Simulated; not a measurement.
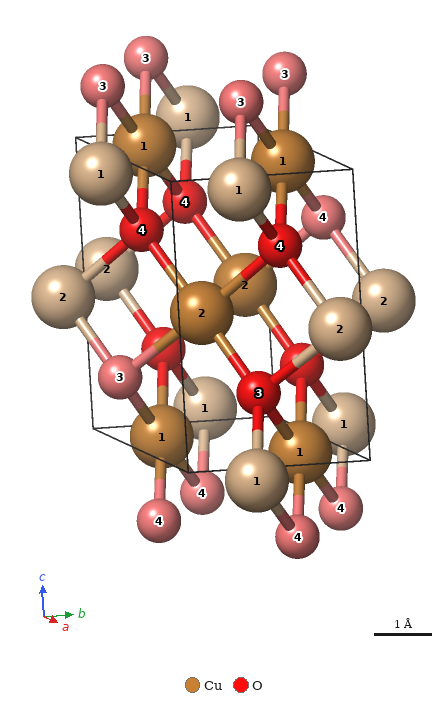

*The input geometry (ball-and-stick view of the cell 2 times as large as that of the calculation, set on its symmetry axes, seen slightly off an axis; neighbours outside the cell are drawn fainter; atoms are numbered from 1 in the order of the input).*

Near neighbours in the crystal (not all of them lie inside the picture): Cu has 4 O at 1.91 to 2.02 Å; O has 4 Cu at 1.91 to 2.02 Å.

CuO: geometry relaxation (part 1 of 3)

System: CuO (Cc, 4 atoms in the cell).
Method: DFT PBE+U, scalar-relativistic, plane waves, PAW, Ueff = 4 eV on Cu d, spin-polarised.

The structure derives from an entry of the Crystallography Open Database. Figures and captions count atoms from 1; the log counts them from 0 in places.

## Input
```yaml
crystal:
  lattice:
    - [2.3446497597, -1.7133998245, 0.0]
    - [2.3446497597, 1.7133998245, 0.0]
    - [-0.8605499119, 0.0, 5.0594394816]
  atoms:
    - { symbol: Cu, position: [0.0032, 0.4968, 0.0], spin: 0.66 }
    - { symbol: Cu, position: [0.4968, 0.0032, 0.5], spin: 0.66 }
    - { symbol: O, position: [0.5714, 0.4056, 0.2537] }
    - { symbol: O, position: [0.4056, 0.5714, 0.7537] }
basis:
  ecutwfc: 420
  ecutrho_ratio: 4
kpoints:
  mp_grid: { grid: [8, 8, 6] }
hamiltonian:
  xc: pbe
  hubbard: { sites: [{ species: Cu, l: d, u_eff: 4.0 }] }
scf:
  occupations: { method: gaussian, width: 0.05 }
  lower_state_search: "off"
output:
  forces: true
  stress: true
  eigenvalues: true
  populations: true
magnetization:
  spin_polarized: true
relax:
  f_tol: 0.015
  max_steps: 40
  cell: { stress_tol: 0.15, fix: [volume] }
checkpoint:
  read: start.run
  write: ck
  compress: false
  write_wavefunctions: false
  write_every: 100000
```

Hardware: 4 threads of Arm Neoverse V1, 24 GiB of memory available, shared host.

Launch command:
```bash
dft run input.yaml --threads 4 --pin off --max-ram 6144MiB --backend cpu --events-out ev --progress --plain --runs-dir out
```

## The program's output
```
Warning: checkpoint.read: spin seed differs: saved fd2eb2c3a313…, current 118674ecc9c4…; the loaded state replaces the seed-built initial guess (but the starting_ns of a DFT+U solve that opens without the state's occupation matrices), so the run may converge into the producing seed's basin, or, where the symmetry group that follows from this deck's starting moments and starting_ns does not hold the saved magnetisation, lose that magnetisation at its first build. Where atoms have moved since the state was saved, this difference can also decide whether moments are moved with them. A self-consistent run of this deck without the state starts from its starting moments and, under a DFT+U term, its starting_ns
Cu: projections on atomic orbitals take those of the free atom [Ne] 3s2 3p6 3d10 4s1, of charge +0.00 (hamiltonian.pseudopotentials.projection_atoms); the dataset's partial waves leave at most 2.0e-6 of an orbital's norm unspanned inside its sphere
O: projections on atomic orbitals take those of the free atom [He] 2s2 2p4, of charge +0.00 (hamiltonian.pseudopotentials.projection_atoms); the dataset's partial waves leave at most 1.9e-8 of an orbital's norm unspanned inside its sphere
Engine: dft, aarch64-unknown-linux-gnu
Pseudopotentials: kind: paw
Pseudopotential: Cu, paw, valence charge 19, recommended cutoff 420 eV (normal), Cu.paw
Pseudopotential: O, paw, valence charge 6, recommended cutoff 420 eV (normal), O.paw
Functional definition: PBE
  parameter kappa = 0.804
  parameter beta = 0.06672455060314922
  exchange = pbe_x(kappa = kappa, mu = beta*pi^2/3)
  correlation = pbe_c(beta = beta)
Crystal: 4 atoms, lattice volume = 40.651 Å³
Basis set: ecut = 420 eV, 789 PW (Γ), exchange–correlation on 40×40×72 points (8 copies of the dense FFT grid, shifted against one another)
Bands: 31, of which v1, the nominal top of the filled ones, is band 25 counted from 1 (24 counted from 0)
Symmetry: 2 space group operations
Space group: Cc (ITA 9), of the structure as read, at distance tolerance 3.4e-5 Å
Magnetic group: BNS 9.37 (UNI 44), of the structure as read, at distance tolerance 3.4e-5 Å
k-points: 114 of 384 (time reversal used)
Non-local potential: Cu, projectors of the file, l = 0: 3, l = 1: 2, l = 2: 3, l = 3: 1
Non-local potential: O, projectors of the file, l = 0: 2, l = 1: 2, l = 2: 1
PAW form: soft (Blöchl's): semilocal exchange-correlation on the pseudo side does not see the compensation charge
PAW one-centre angular grid: Cu, 590 points (default); XC on 64 Gauss nodes
PAW one-centre angular grid: O, 110 points (default); XC on 64 Gauss nodes
Initial density: read from a saved state, or passed on in memory by an earlier SCF of this step, an earlier step, the calling program or the single point that the run made first
Stability of the state it starts from, as read at its close in the collinear treatment: not read negative (Ritz values of 1 − χ₀K, real part plus size of imaginary part, from 0.57 to 0.79, by its mixing steps under the symmetry group of the SCF that read it); its run was given moments
Starting moments: Σ|m| = 1.32 μB on 2 of 4 sites; this step starts from the density that it was given
Initial wavefunctions: pseudopotential atomic-orbital guess
Functional: x = pbe(κ = 0.804, μ = 0.2195149727645171), c = pbe(β = 0.06672455060314922)
iter 1 solved again at ethr=4.14e-8 eV; its pass at ethr=3.10e-3 eV (dr2=2.07e-5 eV) is discarded
SCF iter   1: F=—  HF=-14380.646083 eV  |F-HF|=—  |Δ(HF+E_count)|=         —  Δρ=8.91e-6 (↑4.26e-6 ↓8.91e-6)  dr2=4.21e-8  dr2_m=3.78e-9  M=1.904 μB ∫|m|=1.971 μB  β_m=0.30  ethr=4.14e-8  ⟨swp⟩=3.0  Hψ=44115  notcnv=0
preconditioner: auto → Kerker (q_TF=auto, 2.824 Å⁻¹)  [metal: Δε(μ)=0.006 eV  Ē_g=13.343 eV  σ=0.050 eV  W_gap=0.07  n_scr=20 (ndim 8)  ℏωp=34.0 eV  f_vac=0.000  D(μ)=0.80/eV (n_scr^D=2)]
spin=Collinear: Kerker preconditioning applied to the charge; magnetization (m = ρ↑ − ρ↓) channel mixes plain (no charge-response kernel on spin).
SCF iter   2: F=-14380.646083 eV  HF=-14380.646083 eV  |F-HF|=1.79e-9  |Δ(HF+E_count)|=   2.03e-8  Δρ=3.61e-6 (↑1.87e-6 ↓3.61e-6)  dr2=6.49e-9  dr2_m=6.99e-10  M=1.904 μB ∫|m|=1.971 μB  ethr=8.42e-11  ⟨swp⟩=5.3  Hψ=24152  notcnv=0
SCF 1 converged in 2 iterations: F = -14380.646083 eV  dr2 = 6.49e-9
  greatest PAW one-centre occupation: 1.000 electrons in one spin orbital (limit 2), on the Cu atom at site 1 (counted from 0), in its partial waves of l = 0
relax step   1: F+E_penalty+E_count = -14380.64608307 eV  Δ(F+E_penalty+E_count) = +0.000e0 eV  max|allowed force component| = 7.335e-1 eV/Å  Δτ_max = 0.0000 Å  P = +8.441 GPa  Ω = 40.651 Å³  fix = [volume]  reactions: volume +8.441 GPa  (2 SCF iters, dr2 threshold 1.00e-7 eV, accepted)
Basis set: ecut = 420 eV, 797 PW (Γ), exchange–correlation on 40×40×72 points (8 copies of the dense FFT grid, shifted against one another)
Initial density: handed on by an earlier stage of this run
Initial wavefunctions: those handed on with the density
iter 1 solved again at ethr=7.75e-7 eV; its pass at ethr=3.10e-3 eV (dr2=3.87e-4 eV) is discarded
SCF iter   1: F=—  HF=-14380.670920 eV  |F-HF|=—  |Δ(HF+E_count)|=         —  Δρ=2.09e-3 (↑7.57e-4 ↓2.09e-3)  dr2=3.90e-4  dr2_m=4.20e-4  M=1.904 μB ∫|m|=1.971 μB  β_m=0.30  ethr=7.75e-7  ⟨swp⟩=2.1  Hψ=32081  notcnv=0
preconditioner: auto → Kerker (q_TF=auto, 2.824 Å⁻¹)  [metal: Δε(μ)=0.013 eV  Ē_g=13.351 eV  σ=0.050 eV  W_gap=0.14  n_scr=20 (ndim 8)  ℏωp=34.0 eV  f_vac=0.000  D(μ)=0.78/eV (n_scr^D=2)]
spin=Collinear: Kerker preconditioning applied to the charge; magnetization (m = ρ↑ − ρ↓) channel mixes plain (no charge-response kernel on spin).
SCF iter   2: F=—  HF=-14380.671199 eV  |F-HF|=—  |Δ(HF+E_count)|=   2.79e-4  Δρ=1.52e-3 (↑5.56e-4 ↓1.52e-3)  dr2=2.17e-4  dr2_m=2.23e-4  M=1.904 μB ∫|m|=1.971 μB  β_m=0.65  ethr=7.75e-7  ⟨swp⟩=1.0  Hψ=7068  notcnv=0
SCF iter   3: F=—  HF=-14380.671536 eV  |F-HF|=—  |Δ(HF+E_count)|=   3.37e-4  Δρ=3.23e-4 (↑1.47e-4 ↓3.23e-4)  dr2=4.77e-5  dr2_m=4.31e-6  M=1.905 μB ∫|m|=1.972 μB  β_m=0.53  ethr=4.34e-7  ⟨swp⟩=2.0  Hψ=11859  notcnv=0
SCF iter   4: F=—  HF=-14380.671524 eV  |F-HF|=—  |Δ(HF+E_count)|=   1.13e-5  Δρ=9.64e-5 (↑5.34e-5 ↓9.64e-5)  dr2=4.48e-6  dr2_m=7.21e-7  M=1.904 μB ∫|m|=1.971 μB  β_m=0.76  ethr=9.55e-8  ⟨swp⟩=2.0  Hψ=10358  notcnv=0
SCF iter   5: F=—  HF=-14380.671527 eV  |F-HF|=—  |Δ(HF+E_count)|=   3.13e-6  Δρ=3.30e-5 (↑1.85e-5 ↓3.30e-5)  dr2=6.17e-7  dr2_m=4.53e-8  M=1.904 μB ∫|m|=1.971 μB  β_m=0.88  ethr=8.97e-9  ⟨swp⟩=2.2  Hψ=10748  notcnv=0
SCF iter   6: F=-14380.671528 eV  HF=-14380.671528 eV  |F-HF|=7.23e-8  |Δ(HF+E_count)|=   3.87e-7  Δρ=1.53e-5 (↑7.94e-6 ↓1.53e-5)  dr2=9.39e-8  dr2_m=1.03e-8  M=1.904 μB ∫|m|=1.971 μB  ethr=8.00e-10  ⟨swp⟩=5.0  Hψ=27331  notcnv=0
SCF 2 converged in 6 iterations: F = -14380.671528 eV  dr2 = 9.39e-8
relax step   2: F+E_penalty+E_count = -14380.67152774 eV  Δ(F+E_penalty+E_count) = -2.544e-2 eV  max|allowed force component| = 5.410e-1 eV/Å  Δτ_max = 0.0107 Å  P = +8.368 GPa  Ω = 40.651 Å³  energy of the carried Pulay correction = +1.235e-16 eV  fix = [volume]  reactions: volume +8.368 GPa  (6 SCF iters, dr2 threshold 4.00e-7 eV, accepted)
Basis set: ecut = 420 eV, 795 PW (Γ), exchange–correlation on 40×40×72 points (8 copies of the dense FFT grid, shifted against one another)
iter 1 solved again at ethr=1.51e-5 eV; its pass at ethr=3.10e-3 eV (dr2=7.54e-3 eV) is discarded
SCF iter   1: F=—  HF=-14380.686749 eV  |F-HF|=—  |Δ(HF+E_count)|=         —  Δρ=6.47e-3 (↑3.32e-3 ↓6.47e-3)  dr2=7.64e-3  dr2_m=4.88e-3  M=1.899 μB ∫|m|=1.968 μB  β_m=0.30  ethr=1.51e-5  ⟨swp⟩=2.1  Hψ=38737  notcnv=0
preconditioner: auto → Kerker (q_TF=auto, 2.824 Å⁻¹)  [metal: Δε(μ)=0.017 eV  Ē_g=13.453 eV  σ=0.050 eV  W_gap=0.19  n_scr=18 (ndim 8)  ℏωp=34.0 eV  f_vac=0.004  D(μ)=0.75/eV (n_scr^D=2)]
spin=Collinear: Kerker preconditioning applied to the charge; magnetization (m = ρ↑ − ρ↓) channel mixes plain (no charge-response kernel on spin).
SCF iter   2: F=—  HF=-14380.689427 eV  |F-HF|=—  |Δ(HF+E_count)|=   2.68e-3  Δρ=4.66e-3 (↑2.24e-3 ↓4.66e-3)  dr2=2.93e-3  dr2_m=2.73e-3  M=1.894 μB ∫|m|=1.963 μB  β_m=0.62  ethr=1.51e-5  ⟨swp⟩=1.0  Hψ=7068  notcnv=0
SCF iter   3: F=—  HF=-14380.694206 eV  |F-HF|=—  |Δ(HF+E_count)|=   4.78e-3  Δρ=1.97e-3 (↑1.15e-3 ↓1.97e-3)  dr2=1.64e-3  dr2_m=2.17e-4  M=1.894 μB ∫|m|=1.963 μB  β_m=0.57  ethr=5.86e-6  ⟨swp⟩=2.0  Hψ=11159  notcnv=0
SCF iter   4: F=—  HF=-14380.694346 eV  |F-HF|=—  |Δ(HF+E_count)|=   1.40e-4  Δρ=9.34e-4 (↑3.24e-4 ↓9.34e-4)  dr2=3.77e-4  dr2_m=5.07e-5  M=1.887 μB ∫|m|=1.955 μB  β_m=0.64  ethr=3.29e-6  ⟨swp⟩=2.7  Hψ=12622  notcnv=0
SCF iter   5: F=—  HF=-14380.694418 eV  |F-HF|=—  |Δ(HF+E_count)|=   7.18e-5  Δρ=2.59e-4 (↑1.08e-4 ↓2.59e-4)  dr2=2.22e-5  dr2_m=4.81e-6  M=1.888 μB ∫|m|=1.957 μB  β_m=0.82  ethr=7.55e-7  ⟨swp⟩=2.0  Hψ=9825  notcnv=0
SCF iter   6: F=—  HF=-14380.694461 eV  |F-HF|=—  |Δ(HF+E_count)|=   4.34e-5  Δρ=1.50e-4 (↑4.05e-5 ↓1.50e-4)  dr2=7.03e-6  dr2_m=1.68e-6  M=1.889 μB ∫|m|=1.958 μB  β_m=0.91  ethr=4.44e-8  ⟨swp⟩=2.0  Hψ=10508  notcnv=0
SCF iter   7: F=—  HF=-14380.694465 eV  |F-HF|=—  |Δ(HF+E_count)|=   3.90e-6  Δρ=7.14e-5 (↑2.07e-5 ↓7.14e-5)  dr2=2.26e-6  dr2_m=3.33e-7  M=1.889 μB ∫|m|=1.958 μB  β_m=0.95  ethr=1.41e-8  ⟨swp⟩=2.3  Hψ=10426  notcnv=0
SCF iter   8: F=-14380.694465 eV  HF=-14380.694465 eV  |F-HF|=1.75e-8  |Δ(HF+E_count)|=   2.23e-7  Δρ=1.05e-5 (↑4.76e-6 ↓1.05e-5)  dr2=3.53e-8  dr2_m=4.82e-9  M=1.889 μB ∫|m|=1.958 μB  ethr=8.00e-10  ⟨swp⟩=3.0  Hψ=26498  notcnv=0
SCF 3 converged in 8 iterations: F = -14380.694465 eV  dr2 = 3.53e-8
relax step   3: F+E_penalty+E_count = -14380.69446489 eV  Δ(F+E_penalty+E_count) = -2.294e-2 eV  max|allowed force component| = 2.442e-1 eV/Å  Δτ_max = 0.0555 Å  P = +11.194 GPa  Ω = 40.651 Å³  energy of the carried Pulay correction = +1.852e-16 eV  fix = [volume]  reactions: volume +11.194 GPa  (8 SCF iters, dr2 threshold 4.00e-7 eV, accepted)
Basis set: ecut = 420 eV, 811 PW (Γ), exchange–correlation on 40×40×72 points (8 copies of the dense FFT grid, shifted against one another)
iter 1 solved again at ethr=1.15e-6 eV; its pass at ethr=3.10e-3 eV (dr2=5.76e-4 eV) is discarded
SCF iter   1: F=—  HF=-14380.704072 eV  |F-HF|=—  |Δ(HF+E_count)|=         —  Δρ=2.31e-3 (↑1.20e-3 ↓2.31e-3)  dr2=5.88e-4  dr2_m=5.52e-4  M=1.890 μB ∫|m|=1.958 μB  β_m=0.30  ethr=1.15e-6  ⟨swp⟩=2.0  Hψ=39388  notcnv=0
preconditioner: auto → Kerker (q_TF=auto, 2.824 Å⁻¹)  [metal: Δε(μ)=0.028 eV  Ē_g=13.438 eV  σ=0.050 eV  W_gap=0.31  n_scr=18 (ndim 8)  ℏωp=34.0 eV  f_vac=0.004  D(μ)=0.74/eV (n_scr^D=2)]
spin=Collinear: Kerker preconditioning applied to the charge; magnetization (m = ρ↑ − ρ↓) channel mixes plain (no charge-response kernel on spin).
SCF iter   2: F=—  HF=-14380.704582 eV  |F-HF|=—  |Δ(HF+E_count)|=   5.10e-4  Δρ=1.67e-3 (↑8.51e-4 ↓1.67e-3)  dr2=2.81e-4  dr2_m=2.91e-4  M=1.890 μB ∫|m|=1.959 μB  β_m=0.65  ethr=1.15e-6  ⟨swp⟩=1.0  Hψ=7068  notcnv=0
SCF iter   3: F=—  HF=-14380.705201 eV  |F-HF|=—  |Δ(HF+E_count)|=   6.19e-4  Δρ=1.82e-4 (↑1.10e-4 ↓1.82e-4)  dr2=1.02e-5  dr2_m=3.17e-6  M=1.891 μB ∫|m|=1.960 μB  β_m=0.73  ethr=5.62e-7  ⟨swp⟩=2.0  Hψ=11856  notcnv=0
SCF iter   4: F=—  HF=-14380.705212 eV  |F-HF|=—  |Δ(HF+E_count)|=   1.12e-5  Δρ=1.38e-4 (↑4.83e-5 ↓1.38e-4)  dr2=7.95e-6  dr2_m=1.05e-6  M=1.892 μB ∫|m|=1.961 μB  β_m=0.74  ethr=2.04e-8  ⟨swp⟩=2.0  Hψ=12776  notcnv=0
SCF iter   5: F=—  HF=-14380.705213 eV  |F-HF|=—  |Δ(HF+E_count)|=   3.88e-7  Δρ=9.55e-5 (↑4.42e-5 ↓9.55e-5)  dr2=3.91e-6  dr2_m=3.41e-7  M=1.891 μB ∫|m|=1.960 μB  β_m=0.69  ethr=1.59e-8  ⟨swp⟩=2.0  Hψ=12351  notcnv=0
SCF iter   6: F=—  HF=-14380.705212 eV  |F-HF|=—  |Δ(HF+E_count)|=   3.41e-7  Δρ=3.86e-5 (↑1.76e-5 ↓3.86e-5)  dr2=6.42e-7  dr2_m=5.84e-8  M=1.891 μB ∫|m|=1.961 μB  β_m=0.85  ethr=7.81e-9  ⟨swp⟩=2.7  Hψ=10607  notcnv=0
SCF iter   7: F=-14380.705212 eV  HF=-14380.705212 eV  |F-HF|=2.54e-8  |Δ(HF+E_count)|=   4.00e-8  Δρ=7.49e-6 (↑3.36e-6 ↓7.49e-6)  dr2=2.72e-8  dr2_m=2.52e-9  M=1.891 μB ∫|m|=1.961 μB  ethr=8.00e-10  ⟨swp⟩=4.8  Hψ=28523  notcnv=0
SCF 4 converged in 7 iterations: F = -14380.705212 eV  dr2 = 2.72e-8
```

Time and hardware: the PBE+U fixed-volume relaxation behind this (4 atoms in its input) took 73 s of wall time on 4 threads of Arm Neoverse V1. The machine was shared, so the time is rough. The program was a development build.
